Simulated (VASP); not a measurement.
## BN (Qingsongite): structure and properties in VASP

How well does SCAN reproduce what experiment finds for BN (Qingsongite)? The cell is relaxed first, and properties follow on it. The steps: relaxing cell and atoms (SCAN), density, ELF and potential (SCAN), band structure (SCAN), total and projected DOS (SCAN), zone-centre phonons (SCAN), volume scan with SCAN, fit for SCAN, optical spectrum (SCAN), band structure (HSE06) and bands along the symmetry lines (TB-mBJ). The start is a cell from a database of measured crystal structures.

Program: VASP 6.6.1. Level of theory: SCAN; plane waves and PAW (B, N), in the first sound run; inputs show where later runs differ. Results are calculated unless marked as measured.

**What experiment says.**

“Equation of state of cubic boron nitride at high pressures and temperatures” (2007, arxiv:cond-mat/0702656) reports for BN, zinc blende, by single-crystal x-ray diffraction (micron-sized single crystals selected from powder, 295 K): lattice constant a (a at ambient conditions) 3.6152 ± 0.0002 Å; bulk modulus (isothermal B0 from Vinet fit to measured P-V data, H2005 ruby scale) 395 ± 2 GPa [equation-of-state fit parameter; depends on the ruby pressure scale, and the quoted …].

For BN, zinc blende (cubic) (commercial high-pressure high-temperature grown grain, about 200 um), “Strong Confinment of optical fields using localised surface phonon polaritons in cubic Boron Nitride” (2018, arxiv:1812.11146) gives, by Raman scattering, 488 nm excitation: Raman mode (TO phonon at Gamma) 1056 cm⁻¹.

**1. The structure**

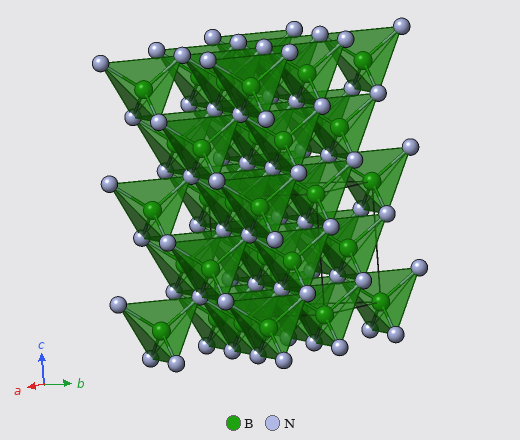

The cell as given, slightly off an axis (boron green, nitrogen light blue). 2×1×2 cells are drawn. This picture shows the conventional cell, with its axes. Some periodic images of atoms are drawn too.

**2. Relaxing cell and atoms (SCAN)**

The start need not lie at this functional's minimum. ISIF = 3 frees volume, shape and positions, and EDIFFG sets the threshold on forces and stress at which the search stops. SCAN adds the kinetic-energy density; it is numerically more delicate than r2SCAN.

Input file INCAR:

```
SYSTEM = BN
PREC = Accurate
ENCUT = 520
EDIFF = 1E-06
NELM = 100
ISMEAR = 0
SIGMA = 0.05
LREAL = .FALSE.
ALGO = Normal
METAGGA = SCAN
LASPH = .TRUE.
NBANDS = 10
LORBIT = 11
LWAVE = .FALSE.
LCHARG = .FALSE.
KPAR = 2
IBRION = 2
NSW = 60
ISIF = 3
EDIFFG = -0.01
```

Input file POSCAR:

```
BN
1.0
    0.0000000000      1.8075000000      1.8075000000
    1.8075000000      0.0000000000      1.8075000000
    1.8075000000      1.8075000000      0.0000000000
B N
1 1
Direct
    0.0000000000      0.0000000000      0.0000000000
    0.2500000000      0.2500000000      0.2500000000
```

Input file KPOINTS:

```
Automatic mesh
0
Gamma
11 11 11
0 0 0
```

Potentials, in the order of the species: B and N (PBE family, release 64).

Started as:

```bash
$ mpirun -np 2 vasp_std
```

Output:

```text
[banner, memory and clock lines left out]
running    2 mpi-ranks, on    1 nodes
 distrk:  each k-point on    1 cores,    2 groups
 distr:  one band on    1 cores,    1 groups

 POSCAR found type information on POSCAR B N
 POSCAR found :  2 types and       2 ions
|                                                                             |
|               ----> ADVICE to this user running VASP <----                  |
|                                                                             |
|     You enforced a specific xc type in the INCAR file but a different       |
|     [... a line on the potential file left out ...]
|     I HOPE YOU KNOW WHAT YOU ARE DOING!                                     |
|                                                                             |

 LDA part: xc-table for (None), standard interpolation
 POSCAR, INCAR and KPOINTS ok, starting setup
 FFT: planning ... GRIDC
 FFT: planning ... GRID_SOFT
 FFT: planning ... GRID
 WAVECAR not read
 entering main loop
       N       E                     dE             d eps       ncg     rms          rms(c)
DAV:   1     0.578382164746E+01    0.57838E+01   -0.53062E+03  1144   0.823E+02
DAV:   2    -0.225045748455E+02   -0.28288E+02   -0.27490E+02  1434   0.175E+02
DAV:   3    -0.229985201857E+02   -0.49395E+00   -0.49320E+00  1320   0.205E+01
DAV:   4    -0.229991932314E+02   -0.67305E-03   -0.67303E-03  1212   0.841E-01
DAV:   5    -0.229991939545E+02   -0.72310E-06   -0.72312E-06  1276   0.273E-02    0.659E+00
DAV:   6    -0.194606343255E+02    0.35386E+01   -0.21321E+00  1120   0.953E+00    0.358E+00
DAV:   7    -0.195245754133E+02   -0.63941E-01   -0.32350E-01  1154   0.481E+00    0.194E+00
DAV:   8    -0.195431530910E+02   -0.18578E-01   -0.68315E-02  1194   0.199E+00    0.214E-01
DAV:   9    -0.195424296207E+02    0.72347E-03   -0.77725E-03  1350   0.647E-01    0.110E-01
DAV:  10    -0.195425310007E+02   -0.10138E-03   -0.46022E-04  1234   0.209E-01    0.393E-02
DAV:  11    -0.195425129605E+02    0.18040E-04   -0.76453E-05  1242   0.637E-02    0.854E-03
DAV:  12    -0.195425127317E+02    0.22880E-06   -0.17346E-06  1120   0.145E-02
   1 F= -.19542513E+02 E0= -.19542513E+02  d E =-.195425E+02
 curvature:   0.00 expect dE= 0.000E+00 dE for cont linesearch  0.000E+00
 trial: gam= 0.00000 g(F)=  0.197E-46 g(S)=  0.282E-02 ort = 0.000E+00 (trialstep = 0.100E+01)
 search vector abs. value=  0.282E-02
 bond charge predicted
       N       E                     dE             d eps       ncg     rms          rms(c)
DAV:   1    -0.195450543632E+02   -0.25414E-02   -0.94650E-02  1204   0.270E+00    0.396E-01
DAV:   2    -0.195425348407E+02    0.25195E-02   -0.11947E-02  1170   0.851E-01    0.125E-01
DAV:   3    -0.195424334934E+02    0.10135E-03   -0.71146E-04  1242   0.239E-01    0.442E-02
DAV:   4    -0.195424625943E+02   -0.29101E-04   -0.27793E-05  1168   0.511E-02    0.111E-02
DAV:   5    -0.195424734547E+02   -0.10860E-04   -0.26620E-06  1250   0.140E-02    0.564E-03
DAV:   6    -0.195424759316E+02   -0.24769E-05   -0.18358E-07   586   0.447E-03    0.105E-03
DAV:   7    -0.195424750174E+02    0.91421E-06   -0.39606E-08   574   0.137E-03
   2 F= -.19542475E+02 E0= -.19542475E+02  d E =0.377143E-04
 trial-energy change:    0.000038  1 .order    0.000158   -0.002818    0.003134
 step:   0.5038(harm=  0.4735)  dis= 0.00000  next Energy=   -19.543238 (dE=-0.725E-03)
 bond charge predicted
       N       E                     dE             d eps       ncg     rms          rms(c)
DAV:   1    -0.195438921712E+02   -0.14162E-02   -0.23219E-02  1198   0.133E+00    0.197E-01
DAV:   2    -0.195433263633E+02    0.56581E-03   -0.29714E-03  1176   0.422E-01    0.619E-02
DAV:   3    -0.195432752760E+02    0.51087E-04   -0.17124E-04  1216   0.118E-01    0.219E-02
DAV:   4    -0.195432456074E+02    0.29669E-04   -0.66722E-06  1160   0.252E-02    0.530E-03
DAV:   5    -0.195432399009E+02    0.57065E-05   -0.59182E-07   638   0.671E-03    0.260E-03
DAV:   6    -0.195432387754E+02    0.11255E-05   -0.57874E-08   560   0.269E-03    0.347E-04
DAV:   7    -0.195432391019E+02   -0.32651E-06   -0.76339E-09   560   0.626E-04
   3 F= -.19543239E+02 E0= -.19543239E+02  d E =-.726370E-03
 curvature:  -0.24 expect dE=-0.221E-05 dE for cont linesearch -0.221E-05
 trial: gam= 0.00000 g(F)=  0.166E-45 g(S)=  0.935E-05 ort =-0.162E-03 (trialstep = 0.901E+00)
 search vector abs. value=  0.935E-05
 reached required accuracy - stopping structural energy minimisation
```

Run time: 16 s. Hardware: 2 MPI ranks of Intel Xeon 6975P-C (Granite Rapids), shared host; peak memory 0.23 GiB.

Lines that name or quote the potential files are left out of all logs, and their timing lines are given in words.

From OUTCAR (step 2):

```text
ion  position               nearest neighbor table
   1  0.000  0.000  0.000-   2 1.57   2 1.57   2 1.57   2 1.57
   2  0.250  0.250  0.250-   1 1.57   1 1.57   1 1.57   1 1.57

  LATTYP: Found a face centered cubic cell.
 ALAT       =     3.6150000000

 Subroutine GETGRP returns: Found 24 space group operations
 (whereof 24 operations were pure point group operations)

The static configuration has the point symmetry T_d .

 Found     56 irreducible k-points:

   k-points           NKPTS =     56   k-points in BZ     NKDIM =     56   number of bands    NBANDS=     10

   dimension x,y,z NGX =    20 NGY =   20 NGZ =   20
   dimension x,y,z NGXF=    40 NGYF=   40 NGZF=   40

   ENCUT  =  520.0 eV  38.22 Ry    6.18 a.u.   4.75  4.75  4.75*2*pi/ulx,y,z

   NELECT =       8.0000    total number of electrons

 k-points in reciprocal lattice and weights: Automatic mesh
   0.00000000  0.00000000  0.00000000       0.001
   0.09090909  0.00000000  0.00000000       0.006
   0.18181818  0.00000000  0.00000000       0.006
   0.27272727  0.00000000  0.00000000       0.006
   0.36363636  0.00000000  0.00000000       0.006
   0.45454545  0.00000000  0.00000000       0.006
   0.09090909  0.09090909  0.00000000       0.005
   0.18181818  0.09090909  0.00000000       0.018
   0.27272727  0.09090909  0.00000000       0.018
[...]
-0.36363636  0.45454545  0.18181818       0.018
  -0.27272727  0.45454545  0.18181818       0.018

 average (electrostatic) potential at core
       1 -25.7266       2 -63.3203

 E-fermi :   7.5018

 k-point     1 :       0.0000    0.0000    0.0000
  band No.  band energies     occupation
      1     -14.1147      2.00000
      2       7.2922      2.00000
      3       7.2922      2.00000
      4       7.2922      2.00000
      5      16.8151      0.00000
      6      16.8151      0.00000
      7      16.8151      0.00000
      8      18.4436      0.00000
      9      33.5412      0.00000
    ...

 k-point     2 :       0.0909    0.0000    0.0000
  band No.  band energies     occupation
      1     -13.9056      2.00000
      2       6.1669      2.00000
      3       7.0704      2.00000
      4       7.0704      2.00000
      5      17.0803      0.00000
      6      17.1560      0.00000
      7      17.1560      0.00000
      8      19.1378      0.00000
      9      33.2742      0.00000
    ...

 k-point     3 :       0.1818    0.0000    0.0000
  band No.  band energies     occupation
      1     -13.2888      2.00000
      2       3.6634      2.00000
      3       6.5478      2.00000
      4       6.5478      2.00000
      5      17.4342      0.00000
      6      17.9093      0.00000
      7      17.9093      0.00000
      8      20.7333      0.00000
      9      32.2735      0.00000
    ...

  Total        0.0113694      0.0113694      0.0113694      0.0000000      0.0000000      0.0000000
  in kB        1.5535019      1.5535019      1.5535019      0.0000000      0.0000000      0.0000000
  external PRESSURE =       1.5535019 kB  Pullay stress =       0.0000000 kB

  energy-cutoff  :      520.00
  volume of cell :       11.73
      direct lattice vectors                 reciprocal lattice vectors
    -0.000000000  1.803165744  1.803165744    -0.277290095  0.277290095  0.277290095
     1.803165744  0.000000000  1.803165744     0.277290095 -0.277290095  0.277290095
     1.803165744  1.803165744 -0.000000000     0.277290095  0.277290095 -0.277290095

 POSITION                                       TOTAL-FORCE (eV/Angst)
 -----------------------------------------------------------------------------------
      0.00000      0.00000      0.00000        -0.000000     -0.000000     -0.000000
      0.90158      0.90158      0.90158         0.000000      0.000000      0.000000
 -----------------------------------------------------------------------------------
    total drift:                               -0.000001     -0.000001     -0.000001

  FREE ENERGIE OF THE ION-ELECTRON SYSTEM (eV)
  ---------------------------------------------------
  free  energy   TOTEN  =       -19.5432391019 eV

  energy  without entropy=      -19.5432391019  energy(sigma->0) =      -19.54323910

 reached required accuracy - stopping structural energy minimisation

 total charge
# of ion       s       p       d       tot
------------------------------------------
    1        0.686   1.352   0.000   2.037
    2        1.233   2.802   0.000   4.034
--------------------------------------------------
tot          1.919   4.153   0.000   6.072

[... 3 further parts left out ...]
```

CONTCAR:

```
BN
   1.00000000000000
    -0.0000000000000000    1.8031657439750786    1.8031657439750786
     1.8031657439750786    0.0000000000000000    1.8031657439750786
     1.8031657439750786    1.8031657439750786   -0.0000000000000000
  B               N
     1     1
Direct
     0.0000000000000000    0.0000000000000000    0.0000000000000000
     0.2500000000000000    0.2500000000000000    0.2500000000000000
```

The gap is read on the k-mesh alone, so it is an upper bound where the band edges lie off the mesh. The PAW data sets were made with PBE, which is usual practice but a small mismatch for other functionals. The run keeps the 24 symmetry operations of its start, so it cannot find a distortion of lower symmetry.

The steps of the relaxation:

```
step  energy less that of the first step (eV)  largest force (eV/Å)  pressure (GPa)  volume (Å³)
   1                                   0.0000                0.0000           -2.68        11.81
   2                                   0.0000                0.0000            3.02        11.64
   3                                  -0.0007                0.0000            0.16        11.73
```

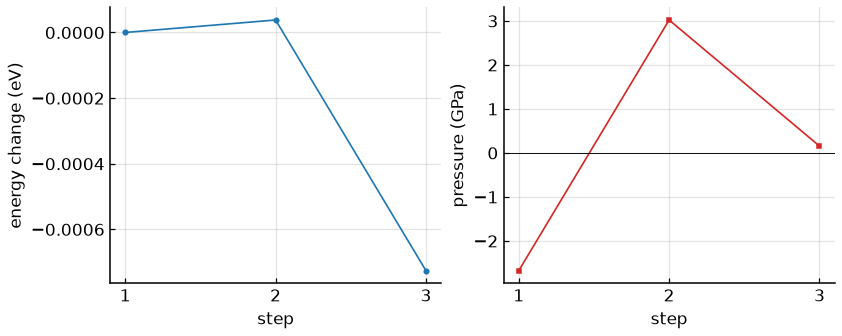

Energy and pressure along the relaxation.

```
conventional cell, symmetrised  before  after  change
                         a (Å)   3.615  3.606  -0.2 %
                         b (Å)   3.615  3.606  -0.2 %
                         c (Å)   3.615  3.606  -0.2 %
              volume (Å³/atom)    5.91   5.86  -0.7 %
```

The relaxed structure:

```xyz
2
Lattice="0.0000 1.8032 1.8032 1.8032 0.0000 1.8032 1.8032 1.8032 0.0000" Properties=species:S:1:pos:R:3 pbc="T T T"
B     0.0000    0.0000    0.0000
N     0.9016    0.9016    0.9016
```

Numbers from this step:

```
electrons                       : 8
bands                           : 10
irreducible k points            : 56
symmetry operations             : 24
free energy (TOTEN)             : -19.54 eV
Fermi energy                    : 7.502 eV
pressure                        : 0.1554 GPa
metallic                        : no
valence top at k                : 0, 0, 0
conduction bottom at k          : 0.4545, 0.4545, 0
least direct gap at k           : 0, 0, 0
SCF cycles over all ionic steps : 26
gap on the k-mesh               : 5.078 eV
least direct gap on the k-mesh  : 9.523 eV
```

It ends with forces that vanish by symmetry and a pressure of 0.16 GPa. The volume lies -0.7 % from that of the database's start, which holds the thermal and zero-point expansion of its experiment.

**3. Density, ELF and potential (SCAN)**

A single point on the relaxed cell gives a clean self-consistent state, with density, ELF and potential written out.

INCAR: that of step 2 with these lines changed.

```diff
@@ -14,7 +14,5 @@
 LWAVE = .FALSE.
-LCHARG = .FALSE.
-KPAR = 2
-IBRION = 2
-NSW = 60
-ISIF = 3
-EDIFFG = -0.01
+LCHARG = .TRUE.
+ISIF = 2
+LELF = .TRUE.
+LVHAR = .TRUE.
```

Input file POSCAR:

```
BN
1.0
    0.0000000000      1.8031657440      1.8031657440
    1.8031657440      0.0000000000      1.8031657440
    1.8031657440      1.8031657440      0.0000000000
B N
1 1
Direct
    0.0000000000      0.0000000000      0.0000000000
    0.2500000000      0.2500000000      0.2500000000
```

KPOINTS is that of step 2.

Started as:

```bash
$ mpirun -np 2 vasp_std
```

Output:

```text
[banner, memory and clock lines left out]
running    2 mpi-ranks, on    1 nodes
 distrk:  each k-point on    2 cores,    1 groups
 distr:  one band on    1 cores,    2 groups

 POSCAR found type information on POSCAR B N
 POSCAR found :  2 types and       2 ions
 [... a notice as in an earlier step ...]

 LDA part: xc-table for (None), standard interpolation
 POSCAR, INCAR and KPOINTS ok, starting setup
 FFT: planning ... GRIDC
 FFT: planning ... GRID_SOFT
 FFT: planning ... GRID
 WAVECAR not read
 entering main loop
       N       E                     dE             d eps       ncg     rms          rms(c)
DAV:   1     0.727640675812E+01    0.72764E+01   -0.51668E+03  1128   0.812E+02
DAV:   2    -0.224755169817E+02   -0.29752E+02   -0.28726E+02  1354   0.178E+02
DAV:   3    -0.230073342851E+02   -0.53182E+00   -0.53070E+00  1320   0.218E+01
DAV:   4    -0.230080825022E+02   -0.74822E-03   -0.74820E-03  1228   0.837E-01
DAV:   5    -0.230080831945E+02   -0.69224E-06   -0.69227E-06  1296   0.271E-02    0.663E+00
DAV:   6    -0.194609276874E+02    0.35472E+01   -0.21275E+00  1128   0.955E+00    0.361E+00
DAV:   7    -0.195249862570E+02   -0.64059E-01   -0.32865E-01  1164   0.486E+00    0.195E+00
DAV:   8    -0.195435313490E+02   -0.18545E-01   -0.67490E-02  1196   0.200E+00    0.210E-01
DAV:   9    -0.195428807939E+02    0.65056E-03   -0.73473E-03  1352   0.634E-01    0.111E-01
DAV:  10    -0.195429800367E+02   -0.99243E-04   -0.44992E-04  1234   0.205E-01    0.383E-02
DAV:  11    -0.195429631456E+02    0.16891E-04   -0.71552E-05  1260   0.625E-02    0.862E-03
DAV:  12    -0.195429630473E+02    0.98328E-07   -0.16160E-06  1108   0.140E-02
   1 F= -.19542963E+02 E0= -.19542963E+02  d E =-.149156E-11
```

The job ended after 7 s (2 MPI ranks; peak memory 0.21 GiB; 13 s of CPU time).

OUTCAR, selected parts (step 3):

```text
  LATTYP: Found a face centered cubic cell.
 ALAT       =     3.6063314880

The static configuration has the point symmetry T_d .

 Found     56 irreducible k-points:

   ENCUT  =  520.0 eV  38.22 Ry    6.18 a.u.   4.74  4.74  4.74*2*pi/ulx,y,z

   NELECT =       8.0000    total number of electrons

 E-fermi :   7.5018

 k-point     1 :       0.0000    0.0000    0.0000
  band No.  band energies     occupation
      1     -14.1147      2.00000
      2       7.2922      2.00000
      3       7.2922      2.00000
      4       7.2922      2.00000
      5      16.8148      0.00000
      6      16.8148      0.00000
      7      16.8148      0.00000
      8      18.4433      0.00000
      9      33.5412      0.00000
    ...

 k-point     2 :       0.0909    0.0000    0.0000
  band No.  band energies     occupation
      1     -13.9056      2.00000
      2       6.1672      2.00000
      3       7.0706      2.00000
      4       7.0706      2.00000
      5      17.0801      0.00000
      6      17.1559      0.00000
      7      17.1559      0.00000
      8      19.1380      0.00000
      9      33.2741      0.00000
    ...

  Total        0.0095323      0.0095323      0.0095323      0.0000000     -0.0000000      0.0000000
  in kB        1.3024803      1.3024803      1.3024803      0.0000000     -0.0000000      0.0000000
  external PRESSURE =       1.3024803 kB  Pullay stress =       0.0000000 kB

  energy-cutoff  :      520.00
  volume of cell :       11.73
      direct lattice vectors                 reciprocal lattice vectors
     0.000000000  1.803165744  1.803165744    -0.277290095  0.277290095  0.277290095
     1.803165744  0.000000000  1.803165744     0.277290095 -0.277290095  0.277290095
     1.803165744  1.803165744  0.000000000     0.277290095  0.277290095 -0.277290095

 POSITION                                       TOTAL-FORCE (eV/Angst)
 -----------------------------------------------------------------------------------
      0.00000      0.00000      0.00000         0.000000      0.000000      0.000000
      0.90158      0.90158      0.90158        -0.000000     -0.000000     -0.000000
 -----------------------------------------------------------------------------------
    total drift:                               -0.000001     -0.000001     -0.000001

  FREE ENERGIE OF THE ION-ELECTRON SYSTEM (eV)
  ---------------------------------------------------
  free  energy   TOTEN  =       -19.5429630473 eV

  energy  without entropy=      -19.5429630473  energy(sigma->0) =      -19.54296305

[... 5 parts as in an earlier step ...]

[... 6 further parts left out ...]
```

This step gave:

```yaml
electronic_steps: 12
pressure: 0.1302 GPa
```

Valence electrons inside each PAW sphere by angular momentum. Sphere charges, by row:

```
atom  s (e)  p (e)  d (e)  tot (e)
  B1  0.686  1.352      0    2.037
  N2  1.233  2.802      0    4.034
```

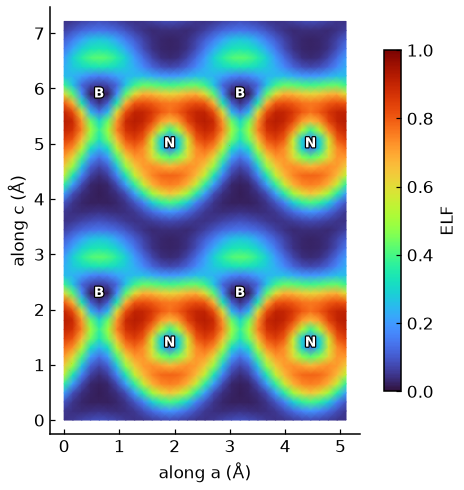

ELF in the ac plane of a cell with a along [110], b along [-110] and c along [001] of the cube at fractional y = 0.000, with atoms of B and N within 0.2 Å of it. It is the smooth field of the valence electrons, not physical close to the nuclei. The map starts off the cell's origin, so that atoms lie inside it.

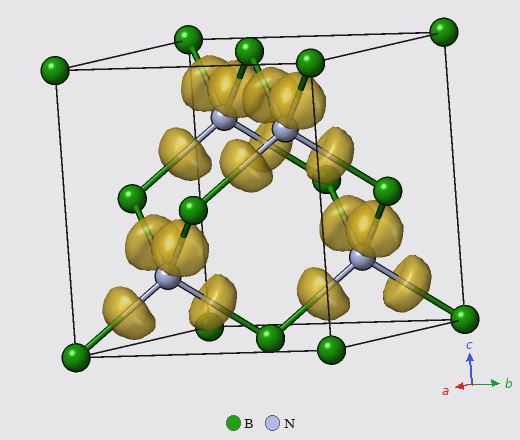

Surface of ELF = 0.83. Bonds to atoms that aren't drawn are left out.

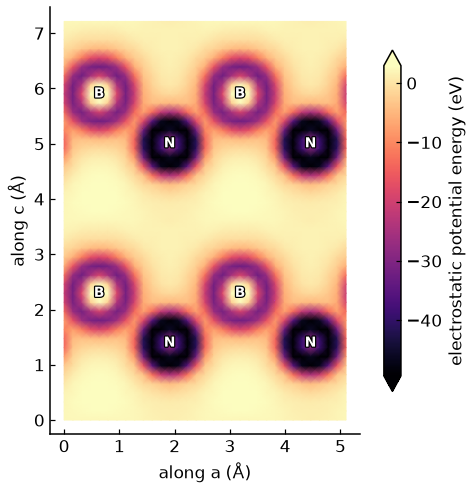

Electrostatic potential energy in the ac plane of a cell with a along [110], b along [-110] and c along [001] of the cube at fractional y = 0.000, with atoms of B and N within 0.2 Å of it. With pseudopotentials it is smooth inside the atoms' cores, unlike the true potential. The map starts off the cell's origin, so that atoms lie inside it.

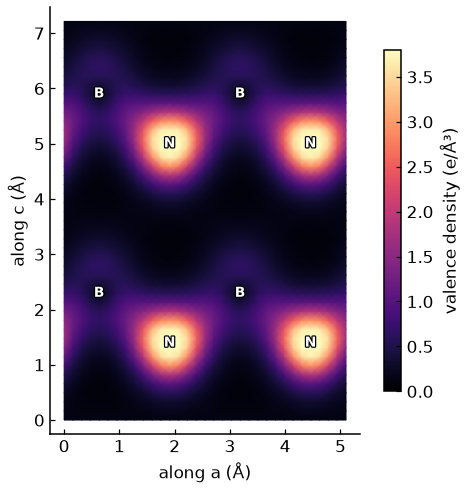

Valence density in the ac plane of a cell with a along [110], b along [-110] and c along [001] of the cube at fractional y = 0.000, with atoms of B and N within 0.2 Å of it. It is the smooth field of the valence electrons, not physical close to the nuclei. The map starts off the cell's origin, so that atoms lie inside it.

In this run the pressure is 0.13 GPa, small enough to go on.

(Continued in part 2 of 5.)

[Lines on the potential files, build, host, timing and source positions are cut from VASP's logs without a mark.]

[Logs are printed without paths, hosts, clocks, repeated set-up lines and the standing remarks that a program may print on its own settings, such as how far it seeks lower states.]

[Hosts, paths, dates, database ids (printed as entryN), source tags and the programs' standing remarks are cut or masked in the printed files.]

[A measured line is paired with the nearest computed mode of its activity, which favours agreement.]

[In band tables of VASP the shares of atoms and orbitals are scaled to a sum of 1 inside the atoms' spheres.]
